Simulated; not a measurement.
# H_O (0) in a 72-atom cell of SiO2 (P3_221)

How does the lattice of SiO2 (P3_221) respond to H_O at charge 0, and which states lie at the filling edge? The model is a cell of 72 host atoms with 1 O taken out and 1 H put in.

Method: plane-wave PAW DFT, PBEsol; relaxation and single points of a defect supercell.

**1. Set-up**

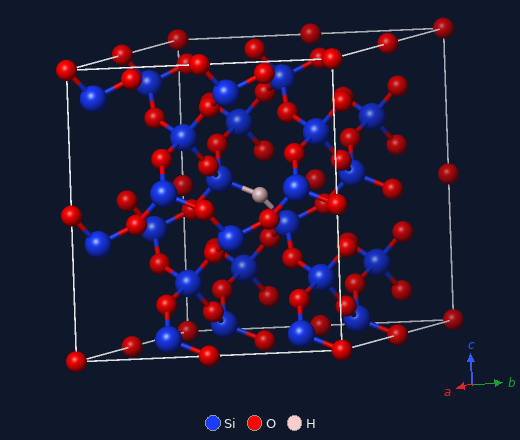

Start, viewed slightly off an axis; silicon blue, oxygen red, hydrogen pink. Bonds to atoms that aren't drawn are left out. Some periodic images of atoms are drawn too.

The cell holds 72 atoms: 24 Si, 47 O and 1 H. Cell: a = 9.896 Å, b = 9.896 Å, c = 10.882 Å, α = 90.0°, β = 90.0°, γ = 120.0°. It derives from SiO2 (space group P3_221). Nearest the centre at fractional (0.294, 0.427, 0.441): H5 at 0.00 Å, Si11 at 1.62 Å, Si21 at 1.62 Å, O17 at 2.63 Å, O7 at 2.64 Å, O25 at 2.64 Å, O27 at 2.65 Å, O4 at 2.67 Å.

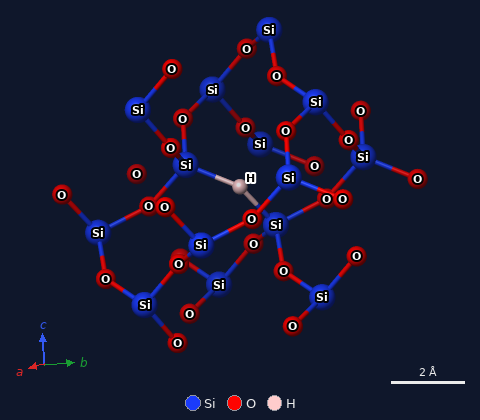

The atoms within 5 Å of the centre. Bonds to atoms that aren't drawn are left out.

Known beforehand: the electronic dielectric constant, (2.49, 2.49, 2.52), and the static one, (4.63, 4.63, 4.85), from a response run on this crystal (DFPT, PBEsol) at that run's own cell.

The cell's shortest repeat is 9.9 Å.

The total moment is held at 1 μB.

**2. Relaxation, PBEsol**

Each atom starts 0.05 Å or so off its site in a random direction. Forces are taken at one point at (¼, ¼, ¼). The electron count is odd, so at least one spin is unpaired; this run locks the moment at 1 μB.

Contents of q0_M1.relax/input.yaml:

```yaml
crystal:
  lattice:
    - [9.89647401, 0.0, 0.0]
    - [-4.94823701, 8.5705979, 0.0]
    - [0.0, 0.0, 10.88248217]
  atoms:
    - { symbol: Si, position: [0.0, 0.23513139, 0.16666667] }
    - { symbol: Si, position: [0.26486861, 0.26486861, 0.0] }
    - { symbol: Si, position: [0.23513139, 0.0, 0.33333333] }
    - { symbol: O, position: [0.07267881, 0.36643258, 0.27399048] }
    - { symbol: H, position: [0.29375378, 0.42732119, 0.44065715] }
    - { symbol: O, position: [0.13356742, 0.20624622, 0.10732382] }
    - { symbol: O, position: [0.20624622, 0.13356742, 0.39267618] }
    - { symbol: O, position: [0.42732119, 0.29375378, 0.05934285] }
    - { symbol: O, position: [0.36643258, 0.07267881, 0.22600952] }
    - { symbol: Si, position: [0.0, 0.23513139, 0.66666667] }
    - { symbol: Si, position: [0.26486861, 0.26486861, 0.5] }
    - { symbol: Si, position: [0.23513139, 0.0, 0.83333333] }
    - { symbol: O, position: [0.07267881, 0.36643258, 0.77399048] }
    - { symbol: O, position: [0.29375378, 0.42732119, 0.94065715] }
    - { symbol: O, position: [0.13356742, 0.20624622, 0.60732382] }
    - { symbol: O, position: [0.20624622, 0.13356742, 0.89267618] }
    - { symbol: O, position: [0.42732119, 0.29375378, 0.55934285] }
    - { symbol: O, position: [0.36643258, 0.07267881, 0.72600952] }
    - { symbol: Si, position: [0.0, 0.73513139, 0.16666667] }
    - { symbol: Si, position: [0.26486861, 0.76486861, 0.0] }
    - { symbol: Si, position: [0.23513139, 0.5, 0.33333333] }
    - { symbol: O, position: [0.07267881, 0.86643258, 0.27399048] }
    - { symbol: O, position: [0.29375378, 0.92732119, 0.44065715] }
    - { symbol: O, position: [0.13356742, 0.70624622, 0.10732382] }
    - { symbol: O, position: [0.20624622, 0.63356742, 0.39267618] }
    - { symbol: O, position: [0.42732119, 0.79375378, 0.05934285] }
    - { symbol: O, position: [0.36643258, 0.57267881, 0.22600952] }
    - { symbol: Si, position: [0.0, 0.73513139, 0.66666667] }
    - { symbol: Si, position: [0.26486861, 0.76486861, 0.5] }
    - { symbol: Si, position: [0.23513139, 0.5, 0.83333333] }
    - { symbol: O, position: [0.07267881, 0.86643258, 0.77399048] }
    - { symbol: O, position: [0.29375378, 0.92732119, 0.94065715] }
    - { symbol: O, position: [0.13356742, 0.70624622, 0.60732382] }
    - { symbol: O, position: [0.20624622, 0.63356742, 0.89267618] }
    - { symbol: O, position: [0.42732119, 0.79375378, 0.55934285] }
    - { symbol: O, position: [0.36643258, 0.57267881, 0.72600952] }
    - { symbol: Si, position: [0.5, 0.23513139, 0.16666667] }
    - { symbol: Si, position: [0.76486861, 0.26486861, 0.0] }
    - { symbol: Si, position: [0.73513139, 0.0, 0.33333333] }
    - { symbol: O, position: [0.57267881, 0.36643258, 0.27399048] }
    - { symbol: O, position: [0.79375378, 0.42732119, 0.44065715] }
    - { symbol: O, position: [0.63356742, 0.20624622, 0.10732382] }
    - { symbol: O, position: [0.70624622, 0.13356742, 0.39267618] }
    - { symbol: O, position: [0.92732119, 0.29375378, 0.05934285] }
    - { symbol: O, position: [0.86643258, 0.07267881, 0.22600952] }
    - { symbol: Si, position: [0.5, 0.23513139, 0.66666667] }
    - { symbol: Si, position: [0.76486861, 0.26486861, 0.5] }
    - { symbol: Si, position: [0.73513139, 0.0, 0.83333333] }
    - { symbol: O, position: [0.57267881, 0.36643258, 0.77399048] }
    - { symbol: O, position: [0.79375378, 0.42732119, 0.94065715] }
    - { symbol: O, position: [0.63356742, 0.20624622, 0.60732382] }
    - { symbol: O, position: [0.70624622, 0.13356742, 0.89267618] }
    - { symbol: O, position: [0.92732119, 0.29375378, 0.55934285] }
    - { symbol: O, position: [0.86643258, 0.07267881, 0.72600952] }
    - { symbol: Si, position: [0.5, 0.73513139, 0.16666667] }
    - { symbol: Si, position: [0.76486861, 0.76486861, 0.0] }
    - { symbol: Si, position: [0.73513139, 0.5, 0.33333333] }
    - { symbol: O, position: [0.57267881, 0.86643258, 0.27399048] }
    - { symbol: O, position: [0.79375378, 0.92732119, 0.44065715] }
    - { symbol: O, position: [0.63356742, 0.70624622, 0.10732382] }
    - { symbol: O, position: [0.70624622, 0.63356742, 0.39267618] }
    - { symbol: O, position: [0.92732119, 0.79375378, 0.05934285] }
    - { symbol: O, position: [0.86643258, 0.57267881, 0.22600952] }
    - { symbol: Si, position: [0.5, 0.73513139, 0.66666667] }
    - { symbol: Si, position: [0.76486861, 0.76486861, 0.5] }
    - { symbol: Si, position: [0.73513139, 0.5, 0.83333333] }
    - { symbol: O, position: [0.57267881, 0.86643258, 0.77399048] }
    - { symbol: O, position: [0.79375378, 0.92732119, 0.94065715] }
    - { symbol: O, position: [0.63356742, 0.70624622, 0.60732382] }
    - { symbol: O, position: [0.70624622, 0.63356742, 0.89267618] }
    - { symbol: O, position: [0.92732119, 0.79375378, 0.55934285] }
    - { symbol: O, position: [0.86643258, 0.57267881, 0.72600952] }
  host:
    repeats: [2, 2, 2]
    atoms:
      - { symbol: Si, position: [0.0, 0.47026278, 0.33333333] }
      - { symbol: Si, position: [0.52973722, 0.52973722, 0.0] }
      # ... 7 more atoms of the perfect host
basis:
  ecutwfc: 420
  xc_grid: 2
hamiltonian:
  xc: pbesol
  pseudopotentials: { kind: paw, paw: { folder: soft_1 }, xc_functional: pbe }
kpoints:
  mp_grid: { grid: [1, 1, 1], shift: [0.25, 0.25, 0.25] }
magnetization:
  spin_polarized: true
  initial_magnetization: 1
  spin_locking: { lock_magnetization: hard }
scf:
  occupations: { method: fixed }
  max_iter: 60
output:
  forces: true
  charged_corrections:
    epsilon: [2.49, 2.49, 2.52]
    static_epsilon: [4.63, 4.63, 4.85]
    defect_position: [0.293754, 0.427321, 0.440657]
relax:
  f_tol: 0.02
  max_steps: 80
  random_displacement: { amplitude: 0.05, seed: 2070 }
checkpoint:
  write: "../q0_M1.relax.run"
  compress: false
  write_wavefunctions: true
  write_every: 100000
```

Launch:

```
> dft run input.yaml --threads 4 --pin off --max-ram 7536MiB --backend cpu --events-out ev --progress --plain --runs-dir out
```

Numbers of over 12 decimals in the logs are rounded to 6 here.

The program printed:

```text
[... repeated set-up lines and file paths are left out, and long positions are rounded to six places ...]
Engine: dft, aarch64-unknown-linux-gnu
Pseudopotentials: kind: paw
Pseudopotential: Si, paw, valence charge 4, recommended cutoff 420 eV (normal), soft_1/Si.paw
Pseudopotential: O, paw, valence charge 6, recommended cutoff 420 eV (normal), soft_1/O.paw
Pseudopotential: H, paw, valence charge 1, recommended cutoff 420 eV (normal), soft_1/H.paw
Functional definition: PBEsol
  exchange = pbesol_x
  correlation = pbesol_c
Crystal: 72 atoms, lattice volume = 923.038 Å³
Basis set: ecut = 420 eV, 18049 PW (Γ), exchange–correlation on 144×144×150 points (8 copies of the dense FFT grid, shifted against one another)
Bands: 262, of which v1, the nominal top of the filled ones, is band 190 counted from 1 (189 counted from 0)
Symmetry: 1 space group operations
k-points: 1
Non-local potential: Si, projectors of the file, l = 0: 2, l = 1: 2, l = 2: 1
Non-local potential: O, projectors of the file, l = 0: 2, l = 1: 2, l = 2: 1
Non-local potential: H, projectors of the file, l = 0: 2, l = 1: 1
PAW form: soft (Blöchl's): semilocal exchange-correlation on the pseudo side does not see the compensation charge
PAW frozen core: Si, regenerated for the run's functional, and the local potential with it (the file was generated under x = pbe(κ = 0.804, μ = 0.219515), c = pbe(β = 0.066725))
PAW frozen core: O, regenerated for the run's functional, and the local potential with it (the file was generated under x = pbe(κ = 0.804, μ = 0.219515), c = pbe(β = 0.066725))
PAW one-centre angular grid: Si, 110 points (default); XC on 64 Gauss nodes
PAW one-centre angular grid: O, 110 points (default); XC on 64 Gauss nodes
PAW one-centre angular grid: H, 110 points (default); XC on 64 Gauss nodes
Initial density: superposition of atomic densities (chi_scale 0.1, normalization cell, long waves kept (reshape's long-wave potential 0.26 eV rms))
Starting moments: Σ|m| = 1 μB on 72 of 72 sites
Initial wavefunctions: pseudopotential atomic-orbital guess
Functional: x = pbesol(κ = 0.804, μ = 0.123457), c = pbesol(β = 0.046)
SCF iter   1: F=—  HF=-41400.860387 eV  |F-HF|=—  |Δ(HF+E_count)|=         —  Δρ=6.12e-2 (↑6.05e-2 ↓6.12e-2)  dr2=1.24e2  dr2_m=1.66e-1  M=1.000 μB ∫|m|=1.040 μB  β_m=0.30  ethr=3.10e-3  ⟨swp⟩=5.0  Hψ=1728  notcnv=0  defer=138
preconditioner: auto → Resta (q_TF=auto, 2.352 Å⁻¹)  ε∞=3.2  [insulator: Δε(μ)=2.390 eV  Ē_g=14.055 eV  n_scr=212 (ndim 8)  ℏωp=20.6 eV  f_vac=0.005  ε∞_Penn≈3.2]
spin=Collinear: Resta preconditioning applied to the charge; magnetization (m = ρ↑ − ρ↓) channel mixes plain (no charge-response kernel on spin).
SCF iter   2: F=—  HF=-41373.032086 eV  |F-HF|=—  |Δ(HF+E_count)|=    2.78e1  Δρ=2.91e-2 (↑2.88e-2 ↓2.91e-2)  dr2=2.91e1  dr2_m=8.49e-2  M=1.000 μB ∫|m|=1.034 μB  β_m=0.42  ethr=3.10e-3  ⟨swp⟩=3.0  Hψ=933  notcnv=0  defer=141
SCF iter   3: F=—  HF=-41366.352595 eV  |F-HF|=—  |Δ(HF+E_count)|=    6.68e0  Δρ=1.22e-2 (↑1.22e-2 ↓1.21e-2)  dr2=2.90e0  dr2_m=1.46e-2  M=1.000 μB ∫|m|=1.071 μB  β_m=0.67  ethr=3.10e-3  ⟨swp⟩=3.0  Hψ=811  notcnv=0  defer=141
SCF iter   4: F=—  HF=-41366.178363 eV  |F-HF|=—  |Δ(HF+E_count)|=   1.74e-1  Δρ=1.29e-3 (↑1.29e-3 ↓1.25e-3)  dr2=6.50e-2  dr2_m=2.27e-4  M=1.000 μB ∫|m|=1.065 μB  β_m=0.80  ethr=7.66e-4  ⟨swp⟩=3.0  Hψ=670  notcnv=0  defer=141
SCF iter   5: F=—  HF=-41366.234707 eV  |F-HF|=—  |Δ(HF+E_count)|=   5.63e-2  Δρ=7.87e-4 (↑7.80e-4 ↓7.87e-4)  dr2=1.73e-2  dr2_m=3.78e-5  M=1.000 μB ∫|m|=1.051 μB  β_m=0.78  ethr=1.71e-5  ⟨swp⟩=3.0  Hψ=858  notcnv=0  defer=141
SCF iter   6: F=—  HF=-41366.242386 eV  |F-HF|=—  |Δ(HF+E_count)|=   7.68e-3  Δρ=3.62e-4 (↑3.62e-4 ↓3.49e-4)  dr2=3.31e-3  dr2_m=4.14e-6  M=1.000 μB ∫|m|=1.049 μB  β_m=0.74  ethr=4.55e-6  ⟨swp⟩=3.0  Hψ=751  notcnv=0  defer=141
SCF iter   7: F=—  HF=-41366.243075 eV  |F-HF|=—  |Δ(HF+E_count)|=   6.90e-4  Δρ=1.01e-4 (↑1.01e-4 ↓9.92e-5)  dr2=3.19e-4  dr2_m=1.54e-7  M=1.000 μB ∫|m|=1.049 μB  β_m=0.83  ethr=8.73e-7  ⟨swp⟩=2.0  Hψ=815  notcnv=0  defer=141
SCF iter   8: F=—  HF=-41366.243489 eV  |F-HF|=—  |Δ(HF+E_count)|=   4.13e-4  Δρ=4.65e-5 (↑4.65e-5 ↓4.61e-5)  dr2=6.08e-5  dr2_m=3.10e-8  M=1.000 μB ∫|m|=1.049 μB  β_m=0.72  ethr=8.41e-8  ⟨swp⟩=2.0  Hψ=777  notcnv=0  defer=141
SCF iter   9: F=-41366.243521 eV  HF=-41366.243516 eV  |F-HF|=4.47e-6  |Δ(HF+E_count)|=   2.77e-5  Δρ=6.97e-6 (↑6.97e-6 ↓6.67e-6)  dr2=1.56e-6  dr2_m=1.67e-8  M=1.000 μB ∫|m|=1.049 μB  ethr=2.64e-9  ⟨swp⟩=3.0  Hψ=1805  notcnv=0
SCF 1 converged in 9 iterations: F = -41366.243521 eV  dr2 = 1.56e-6
  greatest PAW one-centre occupation: 0.868 electrons in one spin orbital (limit 2), on the O atom at site 24 (counted from 0), in its partial waves of l = 0
relax step   1: F+E_penalty+E_count = -41366.24352066 eV  Δ(F+E_penalty+E_count) = +0.000e0 eV  max|allowed force component| = 4.619e0 eV/Å  Δτ_max = 0.0000 Å  (9 SCF iters, dr2 threshold 1.00e-5 eV, accepted)
[... the SCF cycles and remarks between the steps are left out from here to the last step ...]
relax step   2: F+E_penalty+E_count = -41368.25218048 eV  Δ(F+E_penalty+E_count) = -2.009e0 eV  max|allowed force component| = 2.894e0 eV/Å  Δτ_max = 0.1133 Å  (6 SCF iters, dr2 threshold 1.00e-4 eV, accepted)
relax step   3: F+E_penalty+E_count = -41369.48088990 eV  Δ(F+E_penalty+E_count) = -1.229e0 eV  max|allowed force component| = 5.710e-1 eV/Å  Δτ_max = 0.2000 Å  (7 SCF iters, dr2 threshold 1.00e-4 eV, accepted)
relax step   4: F+E_penalty+E_count = -41369.56334580 eV  Δ(F+E_penalty+E_count) = -8.246e-2 eV  max|allowed force component| = 7.142e-1 eV/Å  Δτ_max = 0.1648 Å  (7 SCF iters, dr2 threshold 2.04e-5 eV, accepted)
relax step   5: F+E_penalty+E_count = -41369.58801973 eV  Δ(F+E_penalty+E_count) = -2.467e-2 eV  max|allowed force component| = 5.021e-1 eV/Å  Δτ_max = 0.0981 Å  (6 SCF iters, dr2 threshold 3.19e-5 eV, accepted)
relax step   6: F+E_penalty+E_count = -41369.59085380 eV  Δ(F+E_penalty+E_count) = -2.834e-3 eV  max|allowed force component| = 2.577e-1 eV/Å  Δτ_max = 0.1245 Å  (6 SCF iters, dr2 threshold 1.00e-4 eV, accepted)
relax step   7: F+E_penalty+E_count = -41369.60275067 eV  Δ(F+E_penalty+E_count) = -1.190e-2 eV  max|allowed force component| = 5.265e-2 eV/Å  Δτ_max = 0.0898 Å  (6 SCF iters, dr2 threshold 1.75e-5 eV, accepted)
SCF iter   1: F=—  HF=-41369.606852 eV  |F-HF|=—  |Δ(HF+E_count)|=         —  Δρ=5.21e-4 (↑5.15e-4 ↓5.21e-4)  dr2=6.35e-3  dr2_m=3.80e-5  M=1.000 μB ∫|m|=1.051 μB  β_m=0.30  ethr=1.65e-5  ⟨swp⟩=5.5  Hψ=1042  notcnv=0  defer=141
SCF iter   2: F=—  HF=-41369.605687 eV  |F-HF|=—  |Δ(HF+E_count)|=   1.16e-3  Δρ=3.83e-4 (↑3.79e-4 ↓3.83e-4)  dr2=3.53e-3  dr2_m=2.15e-5  M=1.000 μB ∫|m|=1.051 μB  β_m=0.65  ethr=1.68e-6  ⟨swp⟩=2.5  Hψ=809  notcnv=0  defer=141
SCF iter   3: F=—  HF=-41369.604845 eV  |F-HF|=—  |Δ(HF+E_count)|=   8.42e-4  Δρ=1.24e-4 (↑1.24e-4 ↓1.24e-4)  dr2=3.80e-4  dr2_m=2.02e-7  M=1.000 μB ∫|m|=1.050 μB  β_m=0.54  ethr=9.31e-7  ⟨swp⟩=2.0  Hψ=741  notcnv=0  defer=141
SCF iter   4: F=—  HF=-41369.604745 eV  |F-HF|=—  |Δ(HF+E_count)|=   9.97e-5  Δρ=5.14e-5 (↑5.14e-5 ↓5.05e-5)  dr2=5.15e-5  dr2_m=1.77e-7  M=1.000 μB ∫|m|=1.050 μB  β_m=0.77  ethr=1.00e-7  ⟨swp⟩=2.0  Hψ=642  notcnv=0  defer=135
SCF iter   5: F=—  HF=-41369.603752 eV  |F-HF|=—  |Δ(HF+E_count)|=   9.93e-4  Δρ=1.86e-5 (↑1.86e-5 ↓1.83e-5)  dr2=1.05e-5  dr2_m=9.64e-9  M=1.000 μB ∫|m|=1.050 μB  β_m=0.76  ethr=1.36e-8  ⟨swp⟩=2.0  Hψ=746  notcnv=0  defer=129
SCF iter   6: F=—  HF=-41369.603750 eV  |F-HF|=—  |Δ(HF+E_count)|=   2.35e-6  Δρ=6.27e-6 (↑6.27e-6 ↓6.16e-6)  dr2=1.25e-6  dr2_m=7.37e-10  M=1.000 μB ∫|m|=1.050 μB  β_m=0.80  ethr=2.78e-9  ⟨swp⟩=2.0  Hψ=662  notcnv=0  defer=129
SCF iter   7: F=—  HF=-41369.603750 eV  |F-HF|=—  |Δ(HF+E_count)|=   1.72e-7  Δρ=2.39e-6 (↑2.39e-6 ↓2.34e-6)  dr2=1.72e-7  dr2_m=1.42e-10  M=1.000 μB ∫|m|=1.050 μB  β_m=0.75  ethr=3.30e-10  ⟨swp⟩=2.0  Hψ=685  notcnv=0  defer=129
SCF iter   8: F=-41369.603750 eV  HF=-41369.603750 eV  |F-HF|=2.74e-9  |Δ(HF+E_count)|=   4.07e-9  Δρ=3.37e-7 (↑3.37e-7 ↓3.31e-7)  dr2=4.11e-9  dr2_m=2.08e-11  M=1.000 μB ∫|m|=1.050 μB  ethr=2.64e-11  ⟨swp⟩=4.0  Hψ=1551  notcnv=0
SCF 8 converged in 8 iterations: F = -41369.603750 eV  dr2 = 4.11e-9
relax step   8: F+E_penalty+E_count = -41369.60374961 eV  Δ(F+E_penalty+E_count) = -9.989e-4 eV  max|allowed force component| = 1.421e-2 eV/Å  Δτ_max = 0.0198 Å  (8 SCF iters, accepted)
NSCF: frozen V_eff on 1 k-points
the band table was solved once a step of the walk had ended and its energy, with any forces and stress, was formed, with the checks that follow a solve (2869 applications of the Hamiltonian). They found nothing against the state; [...]
SCF converged after 8 iterations
Stability checked in part: among states of this total moment the steps that led to this state did not find it unstable. No probe was made; neither looks for a lower state of another moment (fixed_total_moment; see scf.lower_state_search)
Magnetization: 1.0000 μB (190.0000 up, 189.0000 down)
Absolute magnetization: 1.0523 μB (∫|ρ↑−ρ↓|, with the PAW one-centre terms)
Spin contamination: 0.0022 ħ² per cell (⟨S²⟩ above its minimum at these occupations)
Per-site moments (μB) at R_I (Å): [(0.00132648, 0.668967), (-3.1371064377343788e-6, 0.668726), (0.000749461, 0.668398), [... 69 left out ...]
Free energy (F): -41369.603750 eV
Harris-Foulkes:  -41369.603750 eV  (|F-HF|=2.74e-9)
Internal energy: -41369.603750 eV  (E = F + TS)
E sigma→0 (E₀):  -41369.603750 eV
Fermi energy:    5.932512 (↑ 5.932512, ↓ 2.138187) eV
--- Per-component energies (eV) ---
  E_band       = -1715.614652
  E_kinetic    = 9130.743909
  E_local      = -23365.685762  (includes V_loc(G=0)·N_el)
  E_nonlocal   = 3008.619263
  E_hartree    = 8552.064327
  E_xc         = -4696.718798
  E_vxc        = -5452.508492  (∫ρ·V_xc dr)
  E_paw        = -19376.585158  (= ΣΔE_a)
  E_vpaw       = -2140.950424  (= ΣTr[D̂ρ^β])
  E_aug_tail   = 0.038271  (compensation charges beyond the density's cutoff)
  E_ewald      = -14624.495792
  E_core_change = 2.415989  (= ΣΔE_core)
  E_smearing   = -0.000000  (= −TS)
  E_closure    = 0.000000  (closes the sum)
  Σ components = -41369.603750   (vs F -41369.603750, Δ=0.00e0)
--- Forces (eV/Å), atoms counted from 1 ---
  atom   1  Si    -0.00089047     0.00188253     0.00217221
  atom   2  Si     0.00101307    -0.00098692    -0.00281678
  [... 1 atom left out ...]
  atom   4  O      0.00631877     0.00797156     0.00508980
  atom   5  H      0.00378174     0.00284091    -0.00368278
  [... 1 atom left out ...]
  atom   7  O      0.00094661    -0.00009698     0.00311402
  [... 3 atoms left out ...]
  atom  11  Si    -0.01034641    -0.01420522    -0.00054831
  [... 3 atoms left out ...]
  atom  15  O     -0.00118372     0.00114162     0.00098681
  [... 1 atom left out ...]
  atom  17  O     -0.00002323     0.00319918    -0.00486242
  [... 3 atoms left out ...]
  atom  21  Si    -0.00196631     0.00555454     0.01122664
  [... 3 atoms left out ...]
  atom  25  O     -0.01134619     0.00099112    -0.00733022
  [... 1 atom left out ...]
  atom  27  O     -0.00283205    -0.00617693    -0.00327317
  [... 8 atoms left out ...]
  atom  36  O      0.00148607     0.00109596     0.00039252
  [... 36 atoms left out ...]
  max |Σ_I F_I| component: 5.18e-6 eV/Å
--- Band table (eV) ---
  k-point 0 ↑: bands = ["-16.8897", "-16.7503", "-16.7260", "-16.6763", [... 254 left out ...] "13.8778", "13.9053", "13.9519", "13.9976"]
  k-point 0 ↓: bands = ["-16.8863", "-16.7463", "-16.7215", "-16.6725", [... 254 left out ...] "13.9014", "13.9258", "13.9673", "14.0177"]
--- Relaxed structure (8 steps of the walk, 8 accepted, 0 SCFs on fresh bases) ---
  F+E_penalty+E_count = -41369.60374961 eV   max|allowed force component| = 1.421e-2 eV/Å
  atoms:
    - { symbol: Si, position: [0.002320, 0.238674, 0.166436] }
    - { symbol: Si, position: [0.269136, 0.270867, 4.853237702280285e-5] }
    [... 1 atom left out ...]
    - { symbol: O, position: [0.069571, 0.373742, 0.271240] }
    - { symbol: H, position: [0.290339, 0.412066, 0.454532] }
    [... 1 atom left out ...]
    - { symbol: O, position: [0.202700, 0.136165, 0.393258] }
    [... 3 atoms left out ...]
    - { symbol: Si, position: [0.266689, 0.257384, 0.509175] }
    [... 3 atoms left out ...]
    - { symbol: O, position: [0.134663, 0.196622, 0.617548] }
    [... 1 atom left out ...]
    - { symbol: O, position: [0.429956, 0.277396, 0.560002] }
    [... 3 atoms left out ...]
    - { symbol: Si, position: [0.232645, 0.516269, 0.327321] }
    [... 3 atoms left out ...]
    - { symbol: O, position: [0.196583, 0.649954, 0.382251] }
    [... 1 atom left out ...]
    - { symbol: O, position: [0.357914, 0.581397, 0.213384] }
    [... 8 atoms left out ...]
    - { symbol: O, position: [0.360556, 0.572254, 0.721773] }
    [... 36 atoms left out ...]
```

The job ended after 3 min (4 threads of Arm Neoverse V1, shared host; peak memory 2.7 GiB; 12 min of CPU time).

(Part 1 of 2 ends here.)

[Logs are printed without paths, hosts, clocks, repeated set-up lines and the standing remarks that a program may print on its own settings, such as how far it seeks lower states.]

[Hosts, paths, dates, database ids (printed as entryN), source tags and the programs' standing remarks are cut or masked in the printed files.]

[A defect's name tells the site on which it was built; relaxed atoms can leave that site.]

[For some hosts the program warned that the k-mesh of the response run may be too coarse for force constants and the static dielectric constant; such warnings are not shown here.]
